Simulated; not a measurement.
## AlN (F-43m): the host for defect calculations

Before any defect goes in: AlN (F-43m) at rest, and how it screens a charge.

Calculated with an electronic-structure code; plane-wave PAW DFT, r2SCAN; relaxation of the host's cell and atoms, in the first sound run; inputs show where later runs differ.

The structure was built from a prototype and need not be the compound's stable phase.

## (1) Set-up

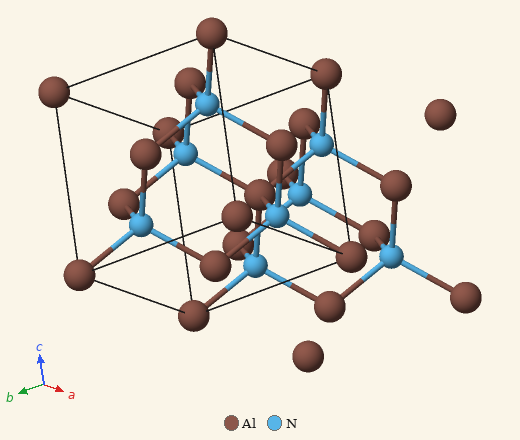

The cell as given, from a free direction (aluminium brown, nitrogen blue). 2×1×1 cells are drawn. This picture shows the conventional cell, with its axes. Bonds to atoms that aren't drawn are left out. Some periodic images of atoms are drawn too.

## (2) Host cell relaxation

Lattice and positions are set free, within the symmetry that the program keeps.

Contents of cell/input.yaml:

```yaml
crystal:
  lattice:
    - [0.0, 2.188861, 2.188861]
    - [2.188861, 0.0, 2.188861]
    - [2.188861, 2.188861, 0.0]
  atoms:
    - { symbol: Al, position: [0.0, 0.0, 0.0] }
    - { symbol: "N", position: [0.25, 0.25, 0.25] }
basis:
  ecutwfc: 500
  xc_grid: 2
hamiltonian:
  xc: r2scan
kpoints:
  mp_grid: { grid: [11, 11, 11] }
scf:
  occupations: { method: fixed }
  max_iter: 100
relax:
  f_tol: 0.005
  max_steps: 60
  cell: {}
output:
  forces: true
  stress: true
checkpoint:
  write: "../cell.run"
  compress: false
  write_wavefunctions: false
  write_every: 100000
```

Command:

```bash
> dft run input.yaml --threads 4 --pin off --max-ram 7536MiB --backend cpu --events-out ev --progress --plain --runs-dir out
```

Numbers of over 12 decimals in the logs are rounded to 6 here.

The program printed:

```text
[... repeated set-up lines and file paths are left out, and long positions are rounded to six places ...]
Engine: dft, aarch64-unknown-linux-gnu
Pseudopotentials: kind: paw
Pseudopotential: Al, paw, valence charge 3, recommended cutoff 500 eV (meta_gga), Al.paw
Pseudopotential: N, paw, valence charge 5, recommended cutoff 500 eV (meta_gga), N.paw
Functional definition: r2SCAN
  parameter k0 = 0.174
  parameter k1 = 0.065
  parameter a1 = 4.9479
  exchange = r2scan_x(k0 = k0, k1 = k1, a1 = a1)
  correlation = r2scan_c
Crystal: 2 atoms, lattice volume = 20.974 Å³
Basis set: ecut = 500 eV, 531 PW (Γ), exchange–correlation on 48×48×48 points (8 copies of the dense FFT grid, shifted against one another)
Bands: 8, of which v1, the nominal top of the filled ones, is band 4 counted from 1 (3 counted from 0)
Symmetry: 24 space group operations
Space group: F-43m (ITA 216), of the structure as read, at distance tolerance 2.8e-5 Å
k-points: 56 of 1331 (time reversal used)
Non-local potential: Al, projectors of the file, l = 0: 2, l = 1: 2, l = 2: 1
Non-local potential: N, projectors of the file, l = 0: 2, l = 1: 2, l = 2: 1
PAW form: soft (Blöchl's): semilocal exchange-correlation on the pseudo side does not see the compensation charge
PAW frozen core: Al, regenerated for the run's functional (the file was generated under x = pbe(κ = 0.804, μ = 0.219515), c = pbe(β = 0.066725))
PAW frozen core: N, regenerated for the run's functional (the file was generated under x = pbe(κ = 0.804, μ = 0.219515), c = pbe(β = 0.066725))
PAW one-centre angular grid: Al, 302 points (default); XC on 160 Gauss nodes
PAW one-centre angular grid: N, 302 points (default); XC on 160 Gauss nodes
Initial density: superposition of atomic densities (neutral atoms: chi_scale 0, normalization atom), corrected by the library's trained network
Initial wavefunctions: pseudopotential atomic-orbital guess
Functional: x = r2scan, c = r2scan; τ floored in thin density (d = 2e-4 eV/Å³)
SCF iter   1: F=—  HF=-928.367036 eV  |F-HF|=—  |Δ(HF+E_count)|=         —  Δρ=6.94e-3  dr2=1.09e-2  dr2_τ=1.54e-1  ethr=1.77e-3  ⟨swp⟩=4.9  Hψ=2972  notcnv=0  defer=25
preconditioner: auto → none  [insulator: Δε(μ)=4.094 eV  Ē_g=16.505 eV  n_scr=0 (ndim 8)  ℏωp=22.9 eV  f_vac=0.000  ε∞_Penn≈2.9]
SCF iter   2: F=—  HF=-928.437008 eV  |F-HF|=—  |Δ(HF+E_count)|=   7.00e-2  Δρ=4.59e-3  dr2=1.93e-3  dr2_τ=2.03e-4  ethr=1.36e-4  ⟨swp⟩=2.4  Hψ=1258  notcnv=0  defer=110
SCF iter   3: F=—  HF=-928.436804 eV  |F-HF|=—  |Δ(HF+E_count)|=   2.04e-4  Δρ=1.05e-3  dr2=1.55e-4  dr2_τ=3.66e-5  ethr=2.42e-5  ⟨swp⟩=2.0  Hψ=562  notcnv=0  defer=110
SCF iter   4: F=—  HF=-928.436780 eV  |F-HF|=—  |Δ(HF+E_count)|=   2.39e-5  Δρ=2.17e-4  dr2=1.08e-5  dr2_τ=5.95e-7  ethr=1.94e-6  ⟨swp⟩=2.9  Hψ=775  notcnv=0  defer=110
SCF iter   5: F=—  HF=-928.436778 eV  |F-HF|=—  |Δ(HF+E_count)|=   2.06e-6  Δρ=4.79e-5  dr2=5.61e-7  dr2_τ=4.68e-8  ethr=1.35e-7  ⟨swp⟩=2.6  Hψ=651  notcnv=0  defer=1
SCF iter   6: F=-928.436778 eV  HF=-928.436778 eV  |F-HF|=3.17e-8  |Δ(HF+E_count)|=   1.90e-8  Δρ=1.70e-5  dr2=7.21e-8  dr2_τ=1.23e-9  ethr=1.25e-9  ⟨swp⟩=4.0  Hψ=1343  notcnv=0
SCF 1 converged in 6 iterations: F = -928.436778 eV  dr2 = 7.21e-8
  greatest PAW one-centre occupation: 0.794 electrons in one spin orbital (limit 2), on the N atom at site 1 (counted from 0), in its partial waves of l = 0
relax step   1: F+E_penalty+E_count = -928.43677820 eV  Δ(F+E_penalty+E_count) = +0.000e0 eV  max|allowed force component| = 2.174e-16 eV/Å  Δτ_max = 0.0000 Å  P = -1.136 GPa  Ω = 20.974 Å³  (6 SCF iters, dr2 threshold 1.00e-7 eV, accepted)
[... the SCF cycles and remarks between the steps are left out from here to the last step ...]
relax step   2: F+E_penalty+E_count = -928.43710325 eV  Δ(F+E_penalty+E_count) = -3.250e-4 eV  max|allowed force component| = 1.203e-16 eV/Å  Δτ_max = 0.0000 Å  P = -0.552 GPa  Ω = 20.915 Å³  energy of the carried Pulay correction = +1.450e-5 eV  (4 SCF iters, dr2 threshold 2.00e-7 eV, accepted)
relax step   3: F+E_penalty+E_count = -928.43721231 eV  Δ(F+E_penalty+E_count) = -1.091e-4 eV  max|allowed force component| = 1.573e-16 eV/Å  Δτ_max = 0.0000 Å  P = +0.002 GPa  Ω = 20.860 Å³  energy of the carried Pulay correction = +2.815e-5 eV  (4 SCF iters, dr2 threshold 2.00e-7 eV, accepted)
Initial wavefunctions: pseudopotential atomic-orbital guess (no wavefunctions were taken with the density)
iter 1 solved again at ethr=1.99e-8 eV; its pass at ethr=3.10e-3 eV (dr2=1.59e-6 eV) is discarded
SCF iter   1: F=—  HF=-928.437176 eV  |F-HF|=—  |Δ(HF+E_count)|=         —  Δρ=1.75e-5  dr2=2.46e-8  dr2_τ=1.10e-8  ethr=1.99e-8  ⟨swp⟩=3.0  Hψ=4216  notcnv=0  defer=68
SCF iter   2: F=—  HF=-928.437177 eV  |F-HF|=—  |Δ(HF+E_count)|=   4.72e-7  Δρ=6.53e-6  dr2=2.49e-9  dr2_τ=8.09e-10  ethr=3.07e-10  ⟨swp⟩=2.4  Hψ=612  notcnv=0  defer=27
SCF iter   3: F=—  HF=-928.437177 eV  |F-HF|=—  |Δ(HF+E_count)|=   1.74e-9  Δρ=3.64e-6  dr2=5.50e-10  dr2_τ=4.17e-10  ethr=3.11e-11  ⟨swp⟩=2.2  Hψ=666  notcnv=0  defer=27
SCF iter   4: F=-928.437177 eV  HF=-928.437177 eV  |F-HF|=5.68e-13  |Δ(HF+E_count)|=  8.26e-10  Δρ=1.22e-7  dr2=2.00e-12  dr2_τ=2.06e-13  ethr=1.00e-12  ⟨swp⟩=3.8  Hψ=1868  notcnv=0
SCF 4 converged in 4 iterations: F = -928.437177 eV  dr2 = 2.00e-12
relax step   4: F+E_penalty+E_count = -928.43717695 eV  Δ(F+E_penalty+E_count) = +3.537e-5 eV  max|allowed force component| = 1.619e-16 eV/Å  Δτ_max = 0.0000 Å  P = +0.003 GPa  Ω = 20.860 Å³  stress off target by 2.99e-3 GPa  SCF on the basis re-selected at this cell (its energy is not comparable with the rows above)  (4 SCF iters)
basis re-selected at this cell: Δ(F+E_penalty+E_count) = +3.537e-5 eV, ΔP = +0.001 GPa vs the last step (what re-selecting the basis moved, of the pressure what is left beyond the Pulay correction that the steps carried, after the strain that the cell walked [...]
SCF converged after 4 iterations
Free energy (F): -928.437177 eV
Harris-Foulkes:  -928.437177 eV  (|F-HF|=5.68e-13)
Internal energy: -928.437177 eV  (E = F + TS)
E sigma→0 (E₀):  -928.437177 eV
Fermi energy:    6.691110 eV
--- Per-component energies (eV) ---
  E_band       = 11.406862
  E_kinetic    = 160.459119
  E_local      = -223.557648  (includes V_loc(G=0)·N_el)
  E_nonlocal   = 54.311330
  E_hartree    = 78.215950
  E_xc         = -98.826051
  E_vxc        = -119.109663  (∫ρ·V_xc dr)
  E_paw        = -602.466900  (= ΣΔE_a)
  E_vpaw       = -23.520819  (= ΣTr[D̂ρ^β])
  E_aug_tail   = 0.000016  (compensation charges beyond the density's cutoff)
  E_vtau       = 6.392644  (kinetic-family band-sum trace: ∫τ·v_τ [+ j·A + Jᵃ·Aᵃ] dr)
  E_ewald      = -296.483321
  E_core_change = -0.089673  (= ΣΔE_core)
  E_smearing   = -0.000000  (= −TS)
  E_closure    = 0.000000  (closes the sum)
  Σ components = -928.437177   (vs F -928.437177, Δ=0.00e0)
--- Forces (eV/Å), atoms counted from 1 ---
  atom   1  Al    -0.00000000    -0.00000000    -0.00000000
  atom   2  N      0.00000000     0.00000000     0.00000000
  max |Σ_I F_I| component: 1.48e-16 eV/Å
--- Stress (GPa, compression-positive) ---
        0.002993       0.000000       0.000000
        0.000000       0.002993       0.000000
       -0.000000       0.000000       0.002993
  P = ⅓ Tr σ = 0.0030 GPa (0.030 kbar)
--- Relaxed structure (3 steps of the walk, 3 accepted, 1 SCFs on fresh bases) ---
  F+E_penalty+E_count = -928.43717695 eV   max|allowed force component| = 1.619e-16 eV/Å   (the final SCF, on the basis selected at the relaxed cell)
  cell:  # Å, volume = 20.8599 Å³
    - [0, 2.184879, 2.184879]
    - [2.184879, 0, 2.184879]
    - [2.184879, 2.184879, 0]
  atoms:
    - { symbol: Al, position: [0, 0, 0] }
    - { symbol: N, position: [0.250000, 0.250000, 0.250000] }
```

Elapsed: 2.7 s, on 4 threads of Arm Neoverse V1, shared host; peak memory 0.3 GiB; 7.6 s of CPU time.

Step by step:

| step | energy less that of the first step (eV) | largest force component (eV/Å) | pressure (GPa) | volume (Å³) |
| --- | --- | --- | --- | --- |
| 1 | 0.0000 | 0.0000 | -1.14 | 20.97 |
| 2 | -0.0003 | 0.0000 | -0.55 | 20.92 |
| 3 | -0.0004 | 0.0000 | 0.00 | 20.86 |
| 4* | -0.0004 | 0.0000 | 0.00 | 20.86 |

Relaxation steps marked * repeat the geometry before them on a plane-wave basis chosen anew for their cell, so energy and pressure can jump there.

The run keeps the 24 symmetry operations that it works with, so distortions that break them were not tested.

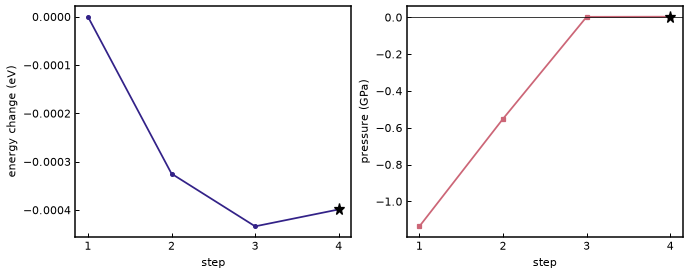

Energy and pressure along the relaxation. Stars mark steps on a basis chosen anew.

```csv
"conventional cell, symmetrised",before,after,change
a (Å),4.378,4.370,-0.2 %
b (Å),4.378,4.370,-0.2 %
c (Å),4.378,4.370,-0.2 %
volume (Å³/atom),10.49,10.43,-0.5 %
```

Final coordinates:

```xyz
2
Lattice="0.0000 2.1849 2.1849 2.1849 0.0000 2.1849 2.1849 2.1849 0.0000" Properties=species:S:1:pos:R:3 pbc="T T T"
Al    0.0000    0.0000    0.0000
N     1.0924    1.0924    1.0924
```

Numbers from this step:

```
pressure : 0.002993 GPa
```

The cell shrank by 0.5 % in volume.

## (3) Dielectric tensors of the host

The response to a uniform electric field gives the electronic dielectric tensor.

This step: plane-wave PAW DFPT, PBEsol; dielectric tensors, Born charges and zone-centre modes of the host.

Contents of eps/input.yaml:

```yaml
crystal:
  lattice:
    - [0.0, 2.1848792468, 2.1848792468]
    - [2.1848792468, 0.0, 2.1848792468]
    - [2.1848792468, 2.1848792468, 0.0]
  atoms:
    - { symbol: Al, position: [0.0, 0.0, 0.0] }
    - { symbol: "N", position: [0.25, 0.25, 0.25] }
basis:
  ecutwfc: 420
hamiltonian:
  xc: pbesol
kpoints:
  mp_grid: { grid: [9, 9, 9] }
scf:
  occupations: { method: fixed }
  max_iter: 100
phonons:
  method: dfpt
  dielectric: true
  rigid_motions: translations
```

The program printed:

```text
[...]
Crystal: 2 atoms, lattice volume = 20.860 Å³
Basis set: ecut = 420 eV, 411 PW (Γ), exchange–correlation on 48×48×48 points (8 copies of the dense FFT grid, shifted against one another)
Bands: 8, of which v1, the nominal top of the filled ones, is band 4 counted from 1 (3 counted from 0)
Symmetry: 24 space group operations
k-points: 125 of 729 (irreducible under 4 space group operations, time reversal used)
[...]
SCF iter   1: F=—  HF=-905.919668 eV  |F-HF|=—  |Δ(HF+E_count)|=         —  Δρ=9.93e-3  dr2=2.20e-2  ethr=1.77e-3  ⟨swp⟩=4.7  Hψ=6613  notcnv=0  defer=38
[...]
SCF iter   6: F=-905.913320 eV  HF=-905.913320 eV  |F-HF|=1.17e-11  |Δ(HF+E_count)|=   1.39e-9  Δρ=4.40e-7  dr2=1.72e-11  ethr=1.25e-12  ⟨swp⟩=7.0  Hψ=5503  notcnv=0
SCF 1 converged in 6 iterations: F = -905.913320 eV  dr2 = 1.72e-11
[...]
NSCF: frozen V_eff on 6 k-points
DFPT response loops at Γ: preconditioner auto → none (the input reference at scf.mixing.eps_inf says where Resta's filter doesn't serve); β = 0.50; Broyden in place of MSR1
── the response to a field inside a basis, on 10×10×10 k-points: an SCF that follows is theirs, and a resumed run solves both again ──
Bands: 5, of which v1, the nominal top of the filled ones, is band 4 counted from 1 (3 counted from 0)
k-points: 110 of 1000 (irreducible under 6 space group operations, time reversal used)
[...]
Eigensolver: Dense (110 Hₖ)
SCF iter   1: F=—  HF=-905.916225 eV  |F-HF|=—  |Δ(HF+E_count)|=         —  Δρ=5.15e-4  dr2=7.29e-6  ethr=1.00e-1
[...]
SCF iter   4: F=-905.916235 eV  HF=-905.916235 eV  |F-HF|=2.22e-9  |Δ(HF+E_count)|=   1.03e-7  Δρ=7.69e-6  dr2=3.52e-9  ethr=1.14e-8
SCF 1 converged in 4 iterations: F = -905.916235 eV  dr2 = 3.52e-9
[...]
SCF converged after 6 iterations
Free energy (F): -905.913320 eV
[...]
Internal energy: -905.913320 eV  (E = F + TS)
E sigma→0 (E₀):  -905.913320 eV
Fermi energy:    6.859750 eV
[...]
--- Band table (eV; the first three rows and the last of 125) ---
[...]
[... further k-points left out ...]
--- Phonons (Γ-DFPT): 2 representative perturbations + reference, on 125 of 729 k-points (Σ response iterations 6) ---
  k mesh reduced under 4 symmetry operations, with k and −k counted as one. Each operation leaves every solved perturbation unchanged. A smaller set is not considered because the run solves the response to a homogeneous field
  ASR residual: 2.637e-4 → 0.000e0 eV/Å²; symmetrization residual: 1.506e-6 eV/Å²
  ASR residual per site (eV/Å²): 5.89e-5 2.64e-4
  Γ frequencies (cm⁻¹): 0.00 0.00 0.00 653.55 653.55 653.55
  ε∞ (high-frequency dielectric tensor):
        4.635554     0.000000    -0.000000
        0.000000     4.635554     0.000000
       -0.000000     0.000000     4.635554
  ε⁰ (static dielectric tensor: ions relaxed, cell fixed):
        8.521555     0.000000    -0.000000
        0.000000     8.521555     0.000000
       -0.000000     0.000000     8.521555
  ε⁰ − ε∞ (ionic part):
        3.886001     0.000000    -0.000000
        0.000000     3.886001     0.000000
       -0.000000     0.000000     3.886001
  softest optical mode at Γ: 653.55 cm⁻¹; the repairs (sum rule, projections) moved no ω² at Γ by more than (2.30 cm⁻¹)²
  Born effective charges Z* (e; rows j = field, columns β = displacement):
    site 0:
         2.54714    0.00000   -0.00000
         0.00000    2.54714    0.00000
        -0.00000    0.00000    2.54714
    site 1:
        -2.54714   -0.00000    0.00000
        -0.00000   -2.54714   -0.00000
         0.00000   -0.00000   -2.54714
  Z* charge neutrality: 8.733e-4 e pre-enforcement
  solved inside a basis spanned on kpoints, on 10×10×10 k-points, its susceptibility summed on 14×14×14: ε∞ is read to err by 1.2e-2, Z* by 9.0e-3 e (field_mesh: kpoints solves on kpoints); Z* is corrected for what the basis lacks
  optical modes at Γ without the LO–TO term, one row a degenerate level:
      ω (cm⁻¹)  modes    IR ((D/Å)²/amu)
        653.55      3            48.7011
  optical modes at Γ + LO–TO along q̂ = [1.0000, 0.0000, 0.0000]:
      ω (cm⁻¹)  modes    IR ((D/Å)²/amu)
        653.55      2            32.4674
        886.11      1            16.2337
  optical modes at Γ + LO–TO along q̂ = [0.0000, 1.0000, 0.0000]:
      ω (cm⁻¹)  modes    IR ((D/Å)²/amu)
        653.55      2            32.4674
        886.11      1            16.2337
  optical modes at Γ + LO–TO along q̂ = [0.0000, 0.0000, 1.0000]:
      ω (cm⁻¹)  modes    IR ((D/Å)²/amu)
        653.55      2            32.4674
        886.11      1            16.2337
```

Wall time 6.8 s (4 threads); peak memory 0.41 GiB.

Electronic dielectric tensor:

```
4.64 0.00 0.00
0.00 4.64 0.00
0.00 0.00 4.64
```

Static dielectric tensor:

```
8.52 0.00 0.00
0.00 8.52 0.00
0.00 0.00 8.52
```

The electronic dielectric tensor is isotropic, 4.64. The static dielectric tensor is isotropic, 8.52.

## (4) Primitive cell on a dense mesh

A dense mesh gives the host's converged energy, against which the supercell's sampling is tested.

This step: plane-wave PAW DFT, r2SCAN; single point of the host's primitive cell on a dense mesh.

Contents of dense/input.yaml:

```yaml
crystal:
  lattice:
    - [0.0, 2.1848792468, 2.1848792468]
    - [2.1848792468, 0.0, 2.1848792468]
    - [2.1848792468, 2.1848792468, 0.0]
  atoms:
    - { symbol: Al, position: [0.0, 0.0, 0.0] }
    - { symbol: "N", position: [0.25, 0.25, 0.25] }
basis:
  ecutwfc: 500
  xc_grid: 2
hamiltonian:
  xc: r2scan
kpoints:
  mp_grid: { grid: [11, 11, 11] }
scf:
  occupations: { method: fermi_dirac, width: 0.01 }
  max_iter: 80
```

The program printed:

```text
[...]
Crystal: 2 atoms, lattice volume = 20.860 Å³
Basis set: ecut = 500 eV, 531 PW (Γ), exchange–correlation on 48×48×48 points (8 copies of the dense FFT grid, shifted against one another)
Bands: 8, of which v1, the nominal top of the filled ones, is band 4 counted from 1 (3 counted from 0)
Symmetry: 24 space group operations
[...]
k-points: 56 of 1331 (time reversal used)
[...]
SCF iter   1: F=—  HF=-928.366868 eV  |F-HF|=—  |Δ(HF+E_count)|=         —  Δρ=6.94e-3  dr2=1.09e-2  dr2_τ=1.56e-1  ethr=1.77e-3  ⟨swp⟩=5.2  Hψ=3388  notcnv=0
[...]
SCF iter   6: F=-928.437177 eV  HF=-928.437177 eV  |F-HF|=2.90e-8  |Δ(HF+E_count)|=   2.19e-8  Δρ=1.64e-5  dr2=6.60e-8  dr2_τ=1.18e-9  ethr=1.25e-9  ⟨swp⟩=2.0  Hψ=896  notcnv=0
SCF 1 converged in 6 iterations: F = -928.437177 eV  dr2 = 6.60e-8
[...]
SCF converged after 6 iterations
Free energy (F): -928.437177 eV
[...]
Internal energy: -928.437177 eV  (E = F + TS)
E sigma→0 (E₀):  -928.437177 eV
Fermi energy:    8.725176 eV
[...]
```

Run time: 0.65 s. Hardware: 4 threads; peak memory 0.26 GiB; 2 s of CPU time.

(Continued in part 2 of 2.)

[Logs are printed without paths, hosts, clocks, repeated set-up lines and the standing remarks that a program may print on its own settings, such as how far it seeks lower states.]

[Hosts, paths, dates, database ids (printed as entryN), source tags and the programs' standing remarks are cut or masked in the printed files.]

[Runs of the host that timed out are not shown.]

[For some hosts the program warned that the k-mesh of the response run may be too coarse for force constants and the static dielectric constant; such warnings are not always shown.]
